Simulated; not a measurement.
# B₂H₅NOSi: single points with varied inputs

Aim: run B₂H₅NOSi under a spread of inputs, and see what each costs and gives.

Program: an electronic-structure code, Gaussian basis. Level of theory: the settings change from run to run. These are calculated values, not measurements.

**1. The relaxed structure**

An earlier PBE0-D4 in a triple-zeta def2 set relaxation fixed the geometry.

SMILES `O[SiH]1BNB1`, 10 atoms, charge 0, spin multiplicity 1.

Atoms are counted from 1 here; the program's logs count them from 0.

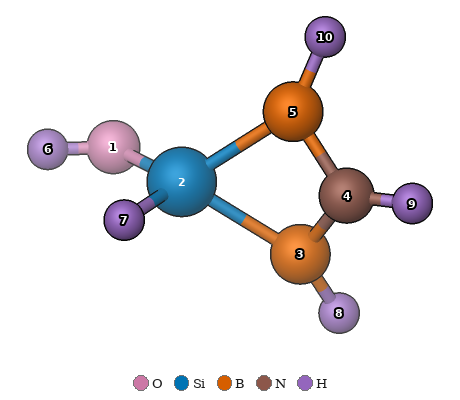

The structure; oxygen pink, silicon blue, boron orange, nitrogen brown, hydrogen purple; atoms are numbered from 1 in the order of the file.

**2. CAM-B3LYP/aug-cc-pVTZ**

Options: charge -1, multiplicity 2, restricted open-shell orbitals.

Contents of in.yaml:

```yaml
crystal:
  periodic: [false, false, false]
  atoms:
    - {symbol: O, position_ang: [-0.561935, 0.712232, 2.225398]}
    - {symbol: Si, position_ang: [0.277322, 0.385714, 0.838557]}
    - {symbol: B, position_ang: [0.110706, -1.317293, -0.220323]}
    - {symbol: N, position_ang: [0.056769, -0.567366, -1.437852]}
    - {symbol: B, position_ang: [-0.391057, 0.729083, -1.029666]}
    - {symbol: H, position_ang: [-0.096527, 1.186086, 2.914487]}
    - {symbol: H, position_ang: [1.701491, 0.802926, 0.999429]}
    - {symbol: H, position_ang: [-0.042591, -2.501496, -0.170350]}
    - {symbol: H, position_ang: [0.043885, -0.942687, -2.378038]}
    - {symbol: H, position_ang: [-1.014963, 1.461503, -1.738843]}
basis:
  gaussian: {orbitals: aug-cc-pVTZ}
total_charge: -1
magnetization: {spin_polarized: false, initial_magnetization: 1}
hamiltonian: {xc: {name: CAM-B3LYP}}
```

Command:

```console
$ dft run in.yaml --threads 2 --pin off --events-out ev --progress --plain --max-ram 4352MiB
```

Log (excerpt; [...] marks lines left out):

```text
Functional definition: CAM-B3LYP
  name "CAM-B3LYP"
  cite "Yanai, Tew & Handy, Chem. Phys. Lett. 393, 51 (2004) doi:10.1016/j.cplett.2004.06.011"
  cite "Iikura, Tsuneda, Yanai & Hirao, J. Chem. Phys. 115, 3540 (2001) doi:10.1063/1.1383587"
  cite "Becke, Phys. Rev. A 38, 3098 (1988) doi:10.1103/PhysRevA.38.3098"
  cite "Lee, Yang & Parr, Phys. Rev. B 37, 785 (1988) doi:10.1103/PhysRevB.37.785"
  cite "Vosko, Wilk & Nusair, Can. J. Phys. 58, 1200 (1980) doi:10.1139/p80-159"
[...]
  # Exact exchange under (alpha + beta erf(omega r))/r, Becke's under what is left of 1/r.
[...]
1560 factors; their error is unknown
621 factors; integrals over basis functions are off by at most 2.9e-5 eV
[...]
a density is far from that of the atoms, so the factors are made again for it
2055 factors; integrals over basis functions are off by at most 1.1e-3 eV
653 factors; integrals over basis functions are off by at most 2.9e-5 eV
[...]
mean field -12849.78903191 eV, -472.2210370230 hartree, gradient 7.9e-6 eV, S^2 0.750000; 0 other end points of the search recorded, 0 dependent functions left out
reference -12849.78912631 eV, -472.2210404918 hartree; 23, 22 occupied and 326, 327 virtual orbitals, 2055 factors
Total energy: -12849.78912631 eV, -472.2210404918 hartree
```

Wall time 5.7 min (2 threads of Arm Neoverse V2, shared host); peak memory 2.4 GiB.

**3. revPBE/6-31G**

Set apart from the defaults: D4 dispersion.

Edit in.yaml of step 2 so:

```diff
@@ -14,5 +14,4 @@
 basis:
-  gaussian: {orbitals: aug-cc-pVTZ}
-total_charge: -1
-magnetization: {spin_polarized: false, initial_magnetization: 1}
-hamiltonian: {xc: {name: CAM-B3LYP}}
+  gaussian: {orbitals: 6-31G}
+hamiltonian: {xc: {name: revPBE}, dispersion: d4}
+output: {forces: true}
```

Same command.

Log (excerpt; [...] marks lines left out):

```text
Functional definition: revPBE
  name "revPBE"
  cite "Zhang & Yang, Phys. Rev. Lett. 80, 890 (1998) doi:10.1103/PhysRevLett.80.890"
  cite "Perdew, Burke & Ernzerhof, Phys. Rev. Lett. 77, 3865 (1996) doi:10.1103/PhysRevLett.77.3865"
[...]
759 factors; integrals over basis functions are off by at most 2.4e-4 eV
[...]
mean field -12843.69820018 eV, -471.9972030853 hartree, gradient 2.4e-5 eV, S^2 0.000000; 0 other end points of the search recorded, 0 dependent functions left out
[...]
reference -12843.69824425 eV, -471.9972047049 hartree; 22, 22 occupied and 37, 37 virtual orbitals, 759 factors
Total energy: -12844.32093259 eV, -472.0200880794 hartree
Atom 0 at    -0.561935     0.712232     2.225398 Å, force    -1.680523     0.217962     1.840760 eV/Å
Atom 1 at     0.277322     0.385714     0.838557 Å, force     1.087106    -0.579447    -2.146494 eV/Å
Atom 2 at     0.110706    -1.317293    -0.220323 Å, force     0.145594    -0.812424     0.571448 eV/Å
Atom 3 at     0.056769    -0.567366    -1.437852 Å, force     0.078507    -0.298011    -0.805299 eV/Å
Atom 4 at    -0.391057     0.729083    -1.029666 Å, force    -0.283425     0.956525    -0.136913 eV/Å
Atom 5 at    -0.096527     1.186086     2.914487 Å, force     0.179958     0.570553     1.108344 eV/Å
Atom 6 at     1.701491     0.802926     0.999429 Å, force     0.558217     0.158161     0.055489 eV/Å
Atom 7 at    -0.042591    -2.501496    -0.170350 Å, force    -0.035055    -0.157787     0.061008 eV/Å
Atom 8 at     0.043885    -0.942687    -2.378038 Å, force     0.056189    -0.182260    -0.494994 eV/Å
Atom 9 at    -1.014963     1.461503    -1.738843 Å, force    -0.106568     0.126729    -0.053348 eV/Å
Dipole moment:     0.265061     0.000920    -0.255865 e Å
```

It took 1.3 s on 2 threads of Arm Neoverse V2, shared host.

Largest force 2.502 eV/Å, dipole 1.77 D.

**4. PBE0/cc-pVTZ**

Options: charge +1, multiplicity 2, atoms shaken by 0.03 Å, D3(BJ) dispersion.

Contents of in.yaml:

```yaml
crystal:
  periodic: [false, false, false]
  atoms:
    - {symbol: O, position_ang: [-0.558376, 0.689739, 2.215494]}
    - {symbol: Si, position_ang: [0.270684, 0.376183, 0.901865]}
    - {symbol: B, position_ang: [0.054746, -1.290416, -0.233652]}
    - {symbol: N, position_ang: [0.041427, -0.555479, -1.401937]}
    - {symbol: B, position_ang: [-0.425805, 0.736156, -0.949977]}
    - {symbol: H, position_ang: [-0.068222, 1.153254, 2.919227]}
    - {symbol: H, position_ang: [1.740253, 0.814341, 0.997841]}
    - {symbol: H, position_ang: [-0.102096, -2.500532, -0.193270]}
    - {symbol: H, position_ang: [0.020114, -0.943578, -2.420661]}
    - {symbol: H, position_ang: [-1.018684, 1.475928, -1.723378]}
basis:
  gaussian: {orbitals: cc-pVTZ}
total_charge: 1
magnetization: {spin_polarized: true, initial_magnetization: 1}
hamiltonian: {xc: {name: PBE0}, dispersion: d3bj}
```

The command is unchanged.

Log:

```text
Functional definition: PBE0
  name "PBE0"
  cite "Adamo & Barone, J. Chem. Phys. 110, 6158 (1999) doi:10.1063/1.478522"
  cite "Perdew, Burke & Ernzerhof, Phys. Rev. Lett. 77, 3865 (1996) doi:10.1103/PhysRevLett.77.3865"
  parent pbe
  parameter a = 0.25
  parameter kappa = 0.804
  parameter beta = 0.06672455060314922
  exchange = (1 - a)*pbe_x(kappa = kappa, mu = beta*pi^2/3) + a*exact_x
  correlation = pbe_c(beta = beta)
1353 factors; their error is unknown
mean field evaluation 1: about -12817.5048 eV, gradient 7.0e1 eV
mean field evaluation 2: about -12778.7304 eV, gradient 1.1e2 eV
mean field evaluation 4: about -12833.7633 eV, gradient 1.1e1 eV
mean field evaluation 8: about -12834.2006 eV, gradient 1.2e-1 eV
mean field evaluation 16: about -12834.2234 eV, gradient 8.1e-4 eV
mean field -12834.22338819 eV, -471.6490101668 hartree, gradient 6.8e-5 eV, S^2 0.758405; 0 other end points of the search recorded, 0 dependent functions left out
reference -12834.22342256 eV, -471.6490114298 hartree; 22, 21 occupied and 202, 203 virtual orbitals, 1353 factors
Total energy: -12834.40415972 eV, -471.6556533982 hartree
```

It took 9 s on 2 threads of Arm Neoverse V2, shared host; peak memory 0.69 GiB.

⟨S²⟩ 0.758.

**5. PBE-QIDH/pcseg-2**

This run has a grid of angular degree 47, the search for lower states set to off.

Contents of in.yaml:

```yaml
crystal:
  periodic: [false, false, false]
  atoms:
    - {symbol: O, position_ang: [-0.561935, 0.712232, 2.225398]}
    - {symbol: Si, position_ang: [0.277322, 0.385714, 0.838557]}
    - {symbol: B, position_ang: [0.110706, -1.317293, -0.220323]}
    - {symbol: N, position_ang: [0.056769, -0.567366, -1.437852]}
    - {symbol: B, position_ang: [-0.391057, 0.729083, -1.029666]}
    - {symbol: H, position_ang: [-0.096527, 1.186086, 2.914487]}
    - {symbol: H, position_ang: [1.701491, 0.802926, 0.999429]}
    - {symbol: H, position_ang: [-0.042591, -2.501496, -0.170350]}
    - {symbol: H, position_ang: [0.043885, -0.942687, -2.378038]}
    - {symbol: H, position_ang: [-1.014963, 1.461503, -1.738843]}
basis:
  gaussian: {orbitals: pcseg-2, final_grid: {core_spheres: 20, valence_spheres: 16, degree: 47}}
hamiltonian: {xc: {name: PBE-QIDH}}
scf: {lower_state_search: off}
output: {forces: true}
```

Launched as before.

Log (excerpt; [...] marks lines left out):

```text
Functional definition: PBE-QIDH
  name "PBE-QIDH"
  cite "Brémond, Sancho-García, Pérez-Jiménez & Adamo, J. Chem. Phys. 141, 031101 (2014) doi:10.1063/1.4890314"
  cite "Perdew, Burke & Ernzerhof, Phys. Rev. Lett. 77, 3865 (1996) doi:10.1103/PhysRevLett.77.3865"
[...]
1342 factors; integrals over basis functions are off by at most 1.2e-3 eV
[...]
mean field -12832.25990157 eV, -471.5768533644 hartree, gradient 3.6e-6 eV, S^2 0.000000; 0 other end points of the search recorded, 0 dependent functions left out
9 core orbitals not correlated: weight in the atoms' cores, before any rotation towards them, 1.000 or more for the frozen orbitals, at most 0.000 for the correlated occupied ones
reference -12832.25991886 eV, -471.5768540000 hartree; 13, 13 occupied and 202, 202 virtual orbitals, 1342 factors
second order -22.79702573 eV of doubles, -0.00000000 eV of singles
[...]
Atom 1 at     0.277322     0.385714     0.838557 Å, force     0.018347     0.031335     0.083234 eV/Å
Atom 2 at     0.110706    -1.317293    -0.220323 Å, force    -0.023021    -0.090416    -0.013095 eV/Å
Atom 3 at     0.056769    -0.567366    -1.437852 Å, force    -0.003825    -0.059729    -0.146464 eV/Å
Atom 4 at    -0.391057     0.729083    -1.029666 Å, force    -0.056043     0.041805    -0.063755 eV/Å
Atom 5 at    -0.096527     1.186086     2.914487 Å, force    -0.185309    -0.187019    -0.268695 eV/Å
Atom 6 at     1.701491     0.802926     0.999429 Å, force    -0.172890    -0.041631    -0.000175 eV/Å
Atom 7 at    -0.042591    -2.501496    -0.170350 Å, force     0.039110     0.157926    -0.013693 eV/Å
Atom 8 at     0.043885    -0.942687    -2.378038 Å, force    -0.028177     0.096777     0.261456 eV/Å
Atom 9 at    -1.014963     1.461503    -1.738843 Å, force     0.101208    -0.094729     0.086111 eV/Å
Dipole moment:     0.193497    -0.001354    -0.199802 e Å
Checks for a lower state left out: starts, cluster_reference, orbital_swaps, neighbouring_geometries, increment
```

Wall time 29 s (2 threads of Arm Neoverse V2, shared host); peak memory 0.71 GiB.

Largest force 0.376 eV/Å, dipole 1.34 D.

**6. HSE06/aug-cc-pVTZ**

This run has charge +1, multiplicity 2.

Edit in.yaml of step 5 so:

```diff
@@ -14,5 +14,5 @@
 basis:
-  gaussian: {orbitals: pcseg-2, final_grid: {core_spheres: 20, valence_spheres: 16, degree: 47}}
-hamiltonian: {xc: {name: PBE-QIDH}}
-scf: {lower_state_search: off}
-output: {forces: true}
+  gaussian: {orbitals: aug-cc-pVTZ}
+total_charge: 1
+magnetization: {spin_polarized: true, initial_magnetization: 1}
+hamiltonian: {xc: {name: HSE06}}
```

Same command.

Log (excerpt; [...] marks lines left out):

```text
Functional definition: HSE06
  name "HSE06"
  cite "Heyd, Scuseria & Ernzerhof, J. Chem. Phys. 118, 8207 (2003) doi:10.1063/1.1564060"
  cite "Krukau, Vydrov, Izmaylov & Scuseria, J. Chem. Phys. 125, 224106 (2006) doi:10.1063/1.2404663"
  cite "Heyd & Scuseria, J. Chem. Phys. 120, 7274 (2004) doi:10.1063/1.1668634"
  cite "Ernzerhof & Perdew, J. Chem. Phys. 109, 3313 (1998) doi:10.1063/1.476928"
  cite "Perdew, Burke & Ernzerhof, Phys. Rev. Lett. 77, 3865 (1996) doi:10.1103/PhysRevLett.77.3865"
  parent pbe
[...]
  # The whole range is PBE's own exchange, as in plane waves. The composition of these papers is wPBEh.
[...]
1568 factors; their error is unknown
153 factors; integrals over basis functions are off by at most 1.1e-6 eV
[...]
mean field -12833.97240373 eV, -471.6397866583 hartree, gradient 2.8e-5 eV, S^2 0.758846; 0 other end points of the search recorded, 0 dependent functions left out
reference -12833.97245341 eV, -471.6397884837 hartree; 22, 21 occupied and 327, 328 virtual orbitals, 1568 factors
Total energy: -12833.97245341 eV, -471.6397884837 hartree
```

Wall time 23 s (2 threads of Arm Neoverse V2, shared host); peak memory 1 GiB.

⟨S²⟩ 0.759.

(Continued in part 2 of 2.)
